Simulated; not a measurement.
**Single-point calculation, with input and output: BaBrF**

- system: BaBrF (6 atoms in the cell)
- method: DFT LDA, scalar-relativistic, plane waves, PAW, no spin polarisation

The structure derives from an entry of the Crystallography Open Database.

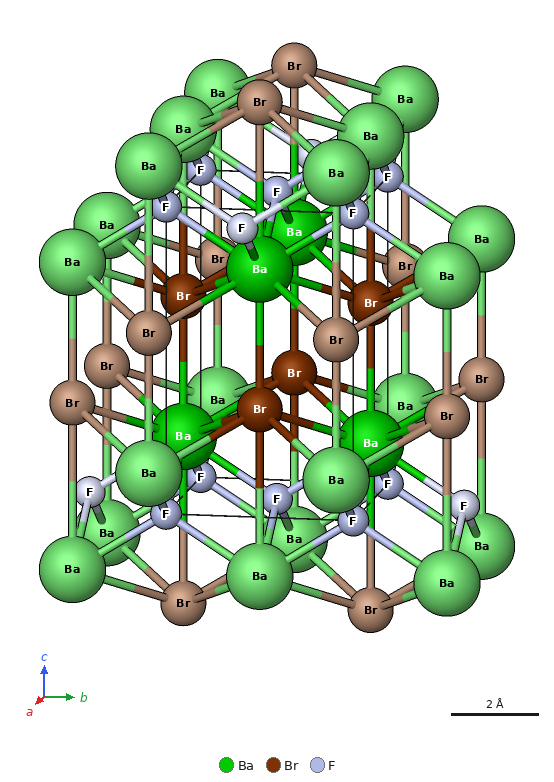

The structure as given in the input (ball-and-stick view of the cell of the calculation, seen slightly off an axis; neighbours outside the cell are drawn fainter). An atom can appear more than once, as a periodic image.

The input
```yaml
crystal:
  lattice:
    - [4.4009316207, 0.0, 0.0]
    - [0.0, 4.4009316207, 0.0]
    - [0.0, 0.0, 7.2404910556]
  atoms:
    - { symbol: Ba, position: [0.5, 0.0, 0.1920199827] }
    - { symbol: Ba, position: [0.0, 0.5, 0.8079800173] }
    - { symbol: Br, position: [0.5, 0.0, 0.649136532] }
    - { symbol: Br, position: [0.0, 0.5, 0.350863468] }
    - { symbol: F, position: [0.0, 0.0, 0.0] }
    - { symbol: F, position: [0.5, 0.5, 0.0] }
basis:
  ecutwfc: 420
kpoints:
  mp_grid: { grid: [6, 6, 4] }
  band_path: { path: [VBM, CBM], npoints: 2 }
hamiltonian:
  xc: lda
scf:
  occupations: { method: gaussian, width: 0.02 }
output:
  forces: false
  stress: false
  eigenvalues: true
checkpoint:
  read: start.run
  write: ck
  compress: false
  write_wavefunctions: false
  write_every: 100000
```

Machine: 1 thread of Arm Neoverse V2, 24 GiB of memory available, shared host.

Run as:
```bash
dft run input.yaml --threads 1 --pin off --max-ram 2560MiB --backend cpu --events-out ev --progress --plain --runs-dir out
```

Log
```
Engine: dft, aarch64-unknown-linux-gnu
Pseudopotentials: kind: paw
Pseudopotential: Ba, paw, valence charge 10, recommended cutoff 420 eV (normal), Ba.paw
Pseudopotential: Br, paw, valence charge 7, recommended cutoff 420 eV (normal), Br.paw
Pseudopotential: F, paw, valence charge 7, recommended cutoff 420 eV (normal), F.paw
Functional definition: SPW92
  exchange = slater_x
  correlation = pw_c
Crystal: 6 atoms, lattice volume = 140.235 Å³
Basis set: ecut = 420 eV, 2737 PW (Γ)
Bands: 30, of which v1, the nominal top of the filled ones, is band 24 counted from 1 (23 counted from 0)
Symmetry: 16 space group operations
Space group: P4/nmm (ITA 129), of the structure as read, at distance tolerance 5.2e-5 Å
k-points: 30 of 144
Non-local potential: Ba, projectors of the file, l = 0: 3, l = 1: 2, l = 2: 2, l = 3: 2
Non-local potential: Br, projectors of the file, l = 0: 2, l = 1: 2, l = 2: 2
Non-local potential: F, projectors of the file, l = 0: 2, l = 1: 2, l = 2: 1
PAW form: soft (Blöchl's): semilocal exchange-correlation on the pseudo side does not see the compensation charge
PAW frozen core: Ba, regenerated for the run's functional, and the local potential with it (the file was generated under x = pbe(κ = 0.804, μ = 0.2195149727645171), c = pbe(β = 0.06672455060314922))
PAW frozen core: Br, regenerated for the run's functional, and the local potential with it (the file was generated under x = pbe(κ = 0.804, μ = 0.2195149727645171), c = pbe(β = 0.06672455060314922))
PAW frozen core: F, regenerated for the run's functional, and the local potential with it (the file was generated under x = pbe(κ = 0.804, μ = 0.2195149727645171), c = pbe(β = 0.06672455060314922))
PAW one-centre angular grid: Ba, 194 points (default); XC on 64 Gauss nodes
PAW one-centre angular grid: Br, 110 points (default); XC on 64 Gauss nodes
PAW one-centre angular grid: F, 110 points (default); XC on 64 Gauss nodes
Initial density: read from a saved state, or passed on in memory by an earlier SCF of this step, an earlier step, the calling program or the single point that the run made first
Stability of the state it starts from, as read at its close in the unpolarized treatment: not read negative (Ritz values of 1 − χ₀K, real part plus size of imaginary part, from 1.0 to 1.2, by its mixing steps under the symmetry group of the SCF that read it)
Initial wavefunctions: pseudopotential atomic-orbital guess
Functional: x = slater, c = lda
iter 1 solved again at ethr=1.29e-6 eV; its pass at ethr=3.10e-3 eV (dr2=6.19e-4 eV) is discarded
SCF iter   1: F=—  HF=-18547.922444 eV  |F-HF|=—  |Δ(HF+E_count)|=         —  Δρ=3.13e-6  dr2=1.33e-8  ethr=1.29e-6  ⟨swp⟩=3.0  Hψ=7615  notcnv=0
eigensolver tolerance schedule: the retry pair's looser diagonalisation over-reported the residual by 46674.02 of it (diagonalisation noise at an unbounded share of the residual, at the tolerance the schedule requests for it); recorded, not acted on — ethr = c·dr2/N_el stays at c = 1.0e-1
preconditioner: auto → Resta (q_TF=auto, 2.282 Å⁻¹)  ε∞=3.7  [insulator: Δε(μ)=4.529 eV  Ē_g=12.103 eV  σ=0.020 eV  W_gap=1.00  n_scr=36 (ndim 8)  ℏωp=19.8 eV  f_vac=0.000  D(μ)=0.00/eV (n_scr^D=0)  ε∞_Penn≈3.7]
SCF iter   2: F=—  HF=-18547.922444 eV  |F-HF|=—  |Δ(HF+E_count)|=   6.48e-7  Δρ=1.83e-6  dr2=4.72e-9  ethr=2.76e-11  ⟨swp⟩=7.7  Hψ=4561  notcnv=0
SCF iter   3: F=-18547.922444 eV  HF=-18547.922444 eV  |F-HF|=4.00e-11  |Δ(HF+E_count)|=  3.82e-10  Δρ=1.00e-6  dr2=1.69e-9  ethr=9.84e-12  ⟨swp⟩=1.0  Hψ=2097  notcnv=0
SCF 1 converged in 3 iterations: F = -18547.922444 eV  dr2 = 1.69e-9
  greatest PAW one-centre occupation: 0.956 electrons in one spin orbital (limit 2), on the Ba atom at site 1 (counted from 0), in its partial waves of l = 0
NSCF: frozen V_eff on 40 k-points
NSCF: frozen V_eff on 40 k-points
NSCF: frozen V_eff on 36 k-points
NSCF: frozen V_eff on 7 k-points
NSCF: frozen V_eff on 5 k-points
NSCF: frozen V_eff on 5 k-points
NSCF: frozen V_eff on 5 k-points
NSCF: frozen V_eff on 5 k-points
NSCF: frozen V_eff on 3 k-points
SCF converged after 3 iterations
Free energy (F): -18547.922444 eV
Harris-Foulkes:  -18547.922444 eV  (|F-HF|=4.00e-11)
Internal energy: -18547.922444 eV  (E = F + TS)
E sigma→0 (E₀):  -18547.922444 eV
Fermi energy:    7.690666 eV
--- Per-component energies (eV) ---
  E_band       = -138.893646
  E_kinetic    = 1021.956208
  E_local      = -2447.254588  (includes V_loc(G=0)·N_el)
  E_nonlocal   = 415.348960
  E_hartree    = 898.352906
  E_xc         = -1017.619767
  E_vxc        = -690.233295  (∫ρ·V_xc dr)
  E_paw        = -14811.600353  (= ΣΔE_a)
  E_vpaw       = -235.421320  (= ΣTr[D̂ρ^β])
  E_aug_tail   = 0.004047  (compensation charges beyond the density's cutoff)
  E_ewald      = -2608.314413
  E_core_change = 1.204557  (= ΣΔE_core)
  E_smearing   = -0.000000  (= −TS)
  E_closure    = -0.000000  (closes the sum)
  Σ components = -18547.922444   (vs F -18547.922444, Δ=0.00e0)
--- Band table (eV; the first three rows and the last of 30) ---
  k-point 0: bands = ["-19.5292", "-19.2691", "-15.4987", "-15.4607", "-7.6373", "-7.1853", "-4.8024", "-4.8024", "-4.4088", "-4.4088", "-4.4057", "-4.2155", "2.0289", "2.1327", "2.3158", "2.3158", "2.7791", "2.7791", "3.9904", "4.4997", "4.4997", "5.3760", "5.4259", "5.4259", "9.9553", "10.8541", "11.4610", "11.7187", "11.8382", "12.6122"]
  k-point 1: bands = ["-19.5268", "-19.2718", "-15.4988", "-15.4603", "-7.6621", "-7.1701", "-4.7938", "-4.7938", "-4.4189", "-4.4189", "-4.3819", "-4.1993", "1.9868", "2.1307", "2.3285", "2.3285", "2.7514", "2.7514", "4.0380", "4.5599", "4.5599", "5.0833", "5.3869", "5.3869", "10.1529", "11.3024", "11.3632", "11.9137", "11.9552", "12.7899"]
  k-point 2: bands = ["-19.5243", "-19.2746", "-15.4988", "-15.4600", "-7.6851", "-7.1567", "-4.7847", "-4.7847", "-4.4294", "-4.4294", "-4.3575", "-4.1834", "1.9424", "2.1285", "2.3430", "2.3430", "2.7226", "2.7226", "4.1515", "4.6261", "4.6261", "4.7487", "5.3414", "5.3414", "10.6875", "10.6907", "11.8325", "12.0196", "12.3792", "12.6069"]
  k-point 29: bands = ["-19.2669", "-19.2669", "-15.6926", "-15.6926", "-7.3369", "-7.3369", "-4.8204", "-4.8204", "-4.6411", "-4.6411", "-4.3986", "-4.3986", "2.0614", "2.0614", "2.7123", "2.7123", "2.9064", "2.9064", "3.7067", "3.7067", "4.7057", "4.7057", "5.0904", "5.0904", "12.3725", "12.3725", "12.7060", "12.7060", "13.6262", "13.6262"]
```

Results in brief

- outcome: converged
- space group (tolerance 0.01 Å): P4/nmm (129)
- electrons treated: 48
- free energy: −18547.9224 eV
- Fermi energy: 7.691 eV
- gap on the k-point mesh: 4.53 eV
- gap on the band path: 4.53 eV
- wall time: 16 s
- peak memory: 0.38 GiB
